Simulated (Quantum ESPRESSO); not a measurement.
Single-point calculation, with input and output: Cu (part 1 of 2)

The run: single-point calculation of Cu (Fm-3m, 1 atom in the cell). Method and program: Kohn-Sham DFT of a periodic cell, PBEsol, GBRV 1.5 PBEsol, no spin polarisation (Quantum ESPRESSO 7.5).

The structure derives from an entry of the Crystallography Open Database.

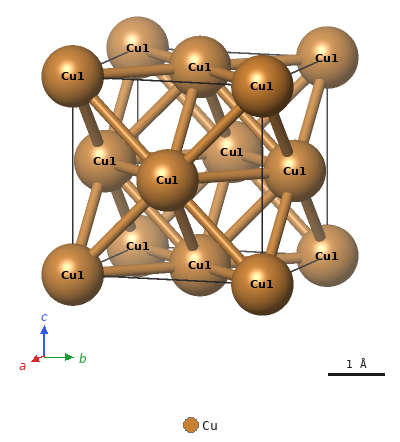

Figure 1. The structure (ball-and-stick view of the cell 4 times as large as that of the calculation, set on its symmetry axes, seen slightly off an axis; atoms are numbered from 1 in the order of the input). An atom can appear more than once, as a periodic image.

Input file:
```
&CONTROL
  calculation = 'scf'
  prefix = 'pwscf'
  outdir = './tmp'
  pseudo_dir = './pseudo'
  tprnfor = .true.
  tstress = .true.
  disk_io = 'nowf'
/
&SYSTEM
  ibrav = 0
  nat = 1
  ntyp = 1
  ecutwfc = 56
  ecutrho = 448
  nbnd = 16
  occupations = 'smearing'
  smearing = 'fd'
  degauss = 0.00367493
/
&ELECTRONS
  conv_thr = 2d-10
  electron_maxstep = 120
  mixing_beta = 0.5
/
ATOMIC_SPECIES
Cu    63.5460 cu_pbesol_v1.2.uspp.F.UPF
CELL_PARAMETERS angstrom
   0.0000000000    1.8075000000    1.8075000000
   1.8075000000    0.0000000000    1.8075000000
   1.8075000000    1.8075000000    0.0000000000
ATOMIC_POSITIONS crystal
Cu     0.0000000000    0.0000000000    0.0000000000
K_POINTS automatic
13 13 13 0 0 0
```

Launch command:
```bash
OMP_NUM_THREADS=1 mpirun -n 2 pw.x -nk 2 -in pw.in > pw.out
```

Log:
```
This program is part of the open-source Quantum ESPRESSO suite
     for quantum simulation of materials; please cite
         "P. Giannozzi et al., J. Phys.:Condens. Matter 21 395502 (2009);
         "P. Giannozzi et al., J. Phys.:Condens. Matter 29 465901 (2017);
         "P. Giannozzi et al., J. Chem. Phys. 152 154105 (2020);
          URL
     in publications or presentations arising from this work. More details at

     Message from routine setup:
     using ibrav=0 with symmetry is DISCOURAGED, use correct ibrav instead

     K-points division:     npool     =       2
     Subspace diagonalization in iterative solution of the eigenvalue problem:
     a serial algorithm will be used

     G-vector sticks info
     --------------------
     sticks:   dense  smooth     PW     G-vecs:    dense   smooth      PW
     Sum         721     361    121                12675     4573     893

     Using Slab Decomposition

     bravais-lattice index     =            0
     lattice parameter (alat)  =       4.8305  a.u.
     unit-cell volume          =      79.7006 (a.u.)^3
     number of atoms/cell      =            1
     number of atomic types    =            1
     number of electrons       =        19.00
     number of Kohn-Sham states=           16
     kinetic-energy cutoff     =      56.0000  Ry
     charge density cutoff     =     448.0000  Ry
     scf convergence threshold =      2.0E-10
     mixing beta               =       0.5000
     number of iterations used =            8  plain     mixing
     Exchange-correlation= SLA  PW   PSX  PSC
                           (   1   4  10   8   0   0   0)

     celldm(1)=   4.830501  celldm(2)=   0.000000  celldm(3)=   0.000000
     celldm(4)=   0.000000  celldm(5)=   0.000000  celldm(6)=   0.000000

     crystal axes: (cart. coord. in units of alat)
               a(1) = (   0.000000   0.707107   0.707107 )
               a(2) = (   0.707107   0.000000   0.707107 )
               a(3) = (   0.707107   0.707107   0.000000 )

     reciprocal axes: (cart. coord. in units 2 pi/alat)
               b(1) = ( -0.707107  0.707107  0.707107 )
               b(2) = (  0.707107 -0.707107  0.707107 )
               b(3) = (  0.707107  0.707107 -0.707107 )

     PseudoPot. # 1 for Cu read from file:
     cu_pbesol_v1.2.uspp.F.UPF
     Pseudo is Ultrasoft + core correction, Zval = 19.0
     Generated by new atomic code, or converted to UPF format
     Using radial grid of  867 points,  6 beta functions with:
                l(1) =   0
                l(2) =   0
                l(3) =   1
                l(4) =   1
                l(5) =   2
                l(6) =   2
     Q(r) pseudized with  8 coefficients,  rinner =    1.150   1.150   1.150
                                                       1.150   1.150

     atomic species   valence    mass     pseudopotential
     Cu               19.00    63.54600     Cu( 1.00)

     48 Sym. Ops., with inversion, found

   Cartesian axes

     site n.     atom                  positions (alat units)
         1        Cu     tau(   1) = (   0.0000000   0.0000000   0.0000000  )

     number of k points=    84  Fermi-Dirac smearing, width (Ry)=  0.0037
                       cart. coord. in units 2pi/alat
        k(    1) = (   0.0000000   0.0000000   0.0000000), wk =   0.0009103
        k(    2) = (   0.0543928   0.0543928  -0.0543928), wk =   0.0072827
        k(    3) = (   0.1087857   0.1087857  -0.1087857), wk =   0.0072827
        k(    4) = (   0.1631785   0.1631785  -0.1631785), wk =   0.0072827
        k(    5) = (   0.2175713   0.2175713  -0.2175713), wk =   0.0072827
        k(    6) = (   0.2719641   0.2719641  -0.2719641), wk =   0.0072827
        k(    7) = (   0.3263570   0.3263570  -0.3263570), wk =   0.0072827
        k(    8) = (   0.1087857  -0.0000000   0.0000000), wk =   0.0054620
        k(    9) = (   0.1631785   0.0543928  -0.0543928), wk =   0.0218480
        k(   10) = (   0.2175713   0.1087857  -0.1087857), wk =   0.0218480
        k(   11) = (   0.2719641   0.1631785  -0.1631785), wk =   0.0218480
        k(   12) = (   0.3263570   0.2175713  -0.2175713), wk =   0.0218480
        k(   13) = (   0.3807498   0.2719641  -0.2719641), wk =   0.0218480
        k(   14) = (  -0.2719641  -0.3807498   0.3807498), wk =   0.0218480
        k(   15) = (  -0.2175713  -0.3263570   0.3263570), wk =   0.0218480
        k(   16) = (  -0.1631785  -0.2719641   0.2719641), wk =   0.0218480
        k(   17) = (  -0.1087857  -0.2175713   0.2175713), wk =   0.0218480
        k(   18) = (  -0.0543928  -0.1631785   0.1631785), wk =   0.0218480
        k(   19) = (   0.0000000  -0.1087857   0.1087857), wk =   0.0109240
        k(   20) = (   0.2175713  -0.0000000   0.0000000), wk =   0.0054620
        k(   21) = (   0.2719641   0.0543928  -0.0543928), wk =   0.0218480
        k(   22) = (   0.3263570   0.1087857  -0.1087857), wk =   0.0218480
        k(   23) = (   0.3807498   0.1631785  -0.1631785), wk =   0.0218480
        k(   24) = (   0.4351426   0.2175713  -0.2175713), wk =   0.0218480
        k(   25) = (  -0.2175713  -0.4351426   0.4351426), wk =   0.0218480
        k(   26) = (  -0.1631785  -0.3807498   0.3807498), wk =   0.0218480
        k(   27) = (  -0.1087857  -0.3263570   0.3263570), wk =   0.0218480
        k(   28) = (  -0.0543928  -0.2719641   0.2719641), wk =   0.0218480
        k(   29) = (   0.0000000  -0.2175713   0.2175713), wk =   0.0109240
        k(   30) = (   0.3263570  -0.0000000   0.0000000), wk =   0.0054620
        k(   31) = (   0.3807498   0.0543928  -0.0543928), wk =   0.0218480
        k(   32) = (   0.4351426   0.1087857  -0.1087857), wk =   0.0218480
        k(   33) = (   0.4895355   0.1631785  -0.1631785), wk =   0.0218480
        k(   34) = (  -0.1631785  -0.4895355   0.4895355), wk =   0.0218480
        k(   35) = (  -0.1087857  -0.4351426   0.4351426), wk =   0.0218480
        k(   36) = (  -0.0543928  -0.3807498   0.3807498), wk =   0.0218480
        k(   37) = (   0.0000000  -0.3263570   0.3263570), wk =   0.0109240
        k(   38) = (   0.4351426  -0.0000000   0.0000000), wk =   0.0054620
        k(   39) = (   0.4895355   0.0543928  -0.0543928), wk =   0.0218480
        k(   40) = (   0.5439283   0.1087857  -0.1087857), wk =   0.0218480
        k(   41) = (  -0.1087857  -0.5439283   0.5439283), wk =   0.0218480
        k(   42) = (  -0.0543928  -0.4895355   0.4895355), wk =   0.0218480
        k(   43) = (   0.0000000  -0.4351426   0.4351426), wk =   0.0109240
        k(   44) = (   0.5439283  -0.0000000   0.0000000), wk =   0.0054620
        k(   45) = (   0.5983211   0.0543928  -0.0543928), wk =   0.0218480
        k(   46) = (  -0.0543928  -0.5983211   0.5983211), wk =   0.0218480
        k(   47) = (   0.0000000  -0.5439283   0.5439283), wk =   0.0109240
        k(   48) = (   0.6527140  -0.0000000   0.0000000), wk =   0.0054620
        k(   49) = (   0.0000000  -0.6527140   0.6527140), wk =   0.0109240
        k(   50) = (   0.2175713   0.1087857   0.0000000), wk =   0.0218480
        k(   51) = (   0.2719641   0.1631785  -0.0543928), wk =   0.0436959
        k(   52) = (   0.3263570   0.2175713  -0.1087857), wk =   0.0436959
        k(   53) = (   0.3807498   0.2719641  -0.1631785), wk =   0.0436959
        k(   54) = (  -0.2719641  -0.3807498   0.4895355), wk =   0.0436959
        k(   55) = (   0.3263570   0.1087857   0.0000000), wk =   0.0218480
        k(   56) = (   0.3807498   0.1631785  -0.0543928), wk =   0.0436959
        k(   57) = (   0.4351426   0.2175713  -0.1087857), wk =   0.0436959
        k(   58) = (  -0.2175713  -0.4351426   0.5439283), wk =   0.0436959
        k(   59) = (  -0.1631785  -0.3807498   0.4895355), wk =   0.0436959
        k(   60) = (  -0.1087857  -0.3263570   0.4351426), wk =   0.0436959
        k(   61) = (  -0.0543928  -0.2719641   0.3807498), wk =   0.0436959
        k(   62) = (   0.0000000  -0.2175713   0.3263570), wk =   0.0218480
        k(   63) = (   0.4351426   0.1087857   0.0000000), wk =   0.0218480
        k(   64) = (   0.4895355   0.1631785  -0.0543928), wk =   0.0436959
        k(   65) = (  -0.1631785  -0.4895355   0.5983211), wk =   0.0436959
        k(   66) = (  -0.1087857  -0.4351426   0.5439283), wk =   0.0436959
        k(   67) = (  -0.0543928  -0.3807498   0.4895355), wk =   0.0436959
        k(   68) = (   0.0000000  -0.3263570   0.4351426), wk =   0.0218480
        k(   69) = (   0.5439283   0.1087857   0.0000000), wk =   0.0218480
        k(   70) = (  -0.1087857  -0.5439283   0.6527140), wk =   0.0436959
        k(   71) = (  -0.0543928  -0.4895355   0.5983211), wk =   0.0436959
        k(   72) = (   0.0000000  -0.4351426   0.5439283), wk =   0.0218480
        k(   73) = (  -0.0543928  -0.5983211   0.7071068), wk =   0.0218480
        k(   74) = (   0.0000000  -0.5439283   0.6527140), wk =   0.0218480
        k(   75) = (   0.4351426   0.2175713   0.0000000), wk =   0.0218480
        k(   76) = (  -0.2175713  -0.4351426   0.6527140), wk =   0.0436959
        k(   77) = (  -0.1631785  -0.3807498   0.5983211), wk =   0.0436959
        k(   78) = (  -0.1631785  -0.4895355   0.7071068), wk =   0.0218480
        k(   79) = (  -0.1087857  -0.4351426   0.6527140), wk =   0.0436959
        k(   80) = (  -0.0543928  -0.3807498   0.5983211), wk =   0.0436959
        k(   81) = (   0.0000000  -0.3263570   0.5439283), wk =   0.0218480
        k(   82) = (  -0.0543928  -0.4895355   0.7071068), wk =   0.0218480
        k(   83) = (   0.0000000  -0.4351426   0.6527140), wk =   0.0218480
        k(   84) = (  -0.0543928  -0.3807498   0.7071068), wk =   0.0218480

     Dense  grid:    12675 G-vectors     FFT dimensions: (  36,  36,  36)

     Smooth grid:     4573 G-vectors     FFT dimensions: (  24,  24,  24)

     Check: negative core charge=   -0.000002

     Initial potential from superposition of free atoms

     starting charge      18.0000, renormalised to      19.0000
     Starting wfcs are   13 randomized atomic wfcs +    3 random wfcs

     Self-consistent Calculation

     iteration #  1     ecut=    56.00 Ry     beta= 0.50
     Davidson diagonalization with overlap
     ethr =  1.00E-02,  avg # of iterations =  6.0

     total energy              =    -400.78541226 Ry
     estimated scf accuracy    <       5.43076306 Ry

     iteration #  2     ecut=    56.00 Ry     beta= 0.50
     Davidson diagonalization with overlap
     ethr =  1.00E-02,  avg # of iterations =  3.0

     total energy              =    -402.94648612 Ry
     estimated scf accuracy    <       5.85648097 Ry

     iteration #  3     ecut=    56.00 Ry     beta= 0.50
     Davidson diagonalization with overlap
     ethr =  1.00E-02,  avg # of iterations =  2.0

     total energy              =    -403.52527344 Ry
     estimated scf accuracy    <       0.30187481 Ry

     iteration #  4     ecut=    56.00 Ry     beta= 0.50
     Davidson diagonalization with overlap
     ethr =  1.59E-03,  avg # of iterations =  1.1

     total energy              =    -403.54020838 Ry
     estimated scf accuracy    <       0.11098802 Ry

     iteration #  5     ecut=    56.00 Ry     beta= 0.50
     Davidson diagonalization with overlap
     ethr =  5.84E-04,  avg # of iterations =  1.2

     total energy              =    -403.48433241 Ry
     estimated scf accuracy    <       0.15667122 Ry

     iteration #  6     ecut=    56.00 Ry     beta= 0.50
     Davidson diagonalization with overlap
     ethr =  5.84E-04,  avg # of iterations =  2.0

     total energy              =    -403.51295811 Ry
     estimated scf accuracy    <       0.00214807 Ry

     iteration #  7     ecut=    56.00 Ry     beta= 0.50
     Davidson diagonalization with overlap
     ethr =  1.13E-05,  avg # of iterations =  2.9

     total energy              =    -403.51239991 Ry
     estimated scf accuracy    <       0.00267110 Ry

     iteration #  8     ecut=    56.00 Ry     beta= 0.50
     Davidson diagonalization with overlap
     ethr =  1.13E-05,  avg # of iterations =  1.2

     total energy              =    -403.51268968 Ry
     estimated scf accuracy    <       0.00009424 Ry

     iteration #  9     ecut=    56.00 Ry     beta= 0.50
     Davidson diagonalization with overlap
     ethr =  4.96E-07,  avg # of iterations =  3.2

     total energy              =    -403.51258208 Ry
     estimated scf accuracy    <       0.00091479 Ry

     iteration # 10     ecut=    56.00 Ry     beta= 0.50
     Davidson diagonalization with overlap
     ethr =  4.96E-07,  avg # of iterations =  2.1

     total energy              =    -403.51268583 Ry
     estimated scf accuracy    <       0.00001264 Ry

     iteration # 11     ecut=    56.00 Ry     beta= 0.50
     Davidson diagonalization with overlap
     ethr =  6.65E-08,  avg # of iterations =  1.2

     total energy              =    -403.51268558 Ry
     estimated scf accuracy    <       0.00000720 Ry

     iteration # 12     ecut=    56.00 Ry     beta= 0.50
     Davidson diagonalization with overlap
     ethr =  3.79E-08,  avg # of iterations =  1.0

     total energy              =    -403.51268548 Ry
     estimated scf accuracy    <       0.00000277 Ry

     iteration # 13     ecut=    56.00 Ry     beta= 0.50
     Davidson diagonalization with overlap
     ethr =  1.46E-08,  avg # of iterations =  1.0

     total energy              =    -403.51268533 Ry
     estimated scf accuracy    <       0.00000130 Ry

     iteration # 14     ecut=    56.00 Ry     beta= 0.50
     Davidson diagonalization with overlap
     ethr =  6.85E-09,  avg # of iterations =  1.0

     total energy              =    -403.51268521 Ry
     estimated scf accuracy    <       0.00000050 Ry

     iteration # 15     ecut=    56.00 Ry     beta= 0.50
     Davidson diagonalization with overlap
     ethr =  2.62E-09,  avg # of iterations =  1.0

     total energy              =    -403.51268528 Ry
     estimated scf accuracy    <          9.0E-10 Ry

     iteration # 16     ecut=    56.00 Ry     beta= 0.50
     Davidson diagonalization with overlap
     ethr =  4.72E-12,  avg # of iterations =  3.8

     End of self-consistent calculation

          k = 0.0000 0.0000 0.0000 (   537 PWs)   bands (ev):

   -96.3397 -53.8199 -53.8199 -53.8199   6.4292  12.8880  12.8880  12.8880
    13.7243  13.7243  38.4463  41.0406  41.0406  41.0406  43.5619  43.5619

          k = 0.0544 0.0544-0.0544 (   549 PWs)   bands (ev):

   -96.3389 -53.8261 -53.8208 -53.8208   6.6449  12.8417  12.9284  12.9284
    13.7087  13.7087  37.0104  39.3550  40.4345  40.4345  44.4678  44.4678

          k = 0.1088 0.1088-0.1088 (   552 PWs)   bands (ev):

   -96.3366 -53.8435 -53.8234 -53.8234   7.2774  12.7283  13.0159  13.0159
    13.6941  13.6941  33.1601  38.9352  39.5221  39.5221  45.4128  45.8963

          k = 0.1632 0.1632-0.1632 (   564 PWs)   bands (ev):

   -96.3335 -53.8680 -53.8271 -53.8271   8.2694  12.6274  13.0527  13.0527
    13.7694  13.7694  29.2403  38.4736  38.7838  38.7838  44.7756  45.4279

          k = 0.2176 0.2176-0.2176 (   568 PWs)   bands (ev):

   -96.3301 -53.8939 -53.8310 -53.8310   9.4518  12.7165  12.9964  12.9964
    13.9581  13.9581  25.5938  37.8556  38.2744  38.2744  43.0332  43.0332

          k = 0.2720 0.2720-0.2720 (   565 PWs)   bands (ev):

   -96.3273 -53.9154 -53.8343 -53.8343  10.3879  12.9133  12.9133  13.3686
    14.1622  14.1622  22.3802  37.2963  37.9791  37.9791  41.7302  41.7302

          k = 0.3264 0.3264-0.3264 (   571 PWs)   bands (ev):

   -96.3257 -53.9275 -53.8361 -53.8361  10.7462  12.8596  12.8596  14.2887
    14.2887  14.5304  20.0358  36.9749  37.8559  37.8559  41.0308  41.0308

          k = 0.1088-0.0000 0.0000 (   556 PWs)   bands (ev):

   -96.3386 -53.8259 -53.8223 -53.8223   6.7166  12.8020  12.9567  12.9567
    13.6467  13.7557  37.6052  38.8789  38.8789  39.9870  45.0151  45.8526

          k = 0.1632 0.0544-0.0544 (   557 PWs)   bands (ev):

   -96.3369 -53.8389 -53.8253 -53.8240   7.2097  12.6939  13.0422  13.0461
    13.5764  13.7839  34.6290  37.6030  37.9339  40.8192  43.8841  45.6257

          k = 0.2176 0.1088-0.1088 (   560 PWs)   bands (ev):

   -96.3340 -53.8607 -53.8293 -53.8270   8.0841  12.5706  13.0804  13.1135
    13.6161  13.8575  30.6716  36.6613  37.3919  41.3557  42.4792  45.5805

          k = 0.2720 0.1632-0.1632 (   568 PWs)   bands (ev):

   -96.3307 -53.8857 -53.8333 -53.8312   9.2210  12.5406  12.9926  13.0915
    13.8668  14.0178  26.9171  36.0770  36.8824  39.3935  43.0963  45.7938

          k = 0.3264 0.2176-0.2176 (   571 PWs)   bands (ev):

   -96.3277 -53.9081 -53.8363 -53.8355  10.2820  12.8143  12.8990  13.0155
    14.1973  14.2898  23.5244  35.8812  36.3643  37.8402  43.0153  44.2641

          k = 0.3807 0.2720-0.2720 (   568 PWs)   bands (ev):

   -96.3257 -53.9230 -53.8390 -53.8378  10.8024  12.7907  12.9458  13.4601
    14.3033  15.0552  20.7533  35.6352  36.1145  37.1061  42.9195  43.0670

          k =-0.2720-0.3807 0.3807 (   572 PWs)   bands (ev):

   -96.3252 -53.9269 -53.8408 -53.8373  10.8943  12.7781  12.9189  13.6875
    14.2828  15.5894  19.7345  34.8726  36.8101  37.1308  42.2346  43.0256

          k =-0.2176-0.3264 0.3264 (   571 PWs)   bands (ev):
```

Cost: the PBEsol single point behind this took 11 s of wall time on 2 MPI ranks of Arm Neoverse V1. The host was shared, so the time is rough.
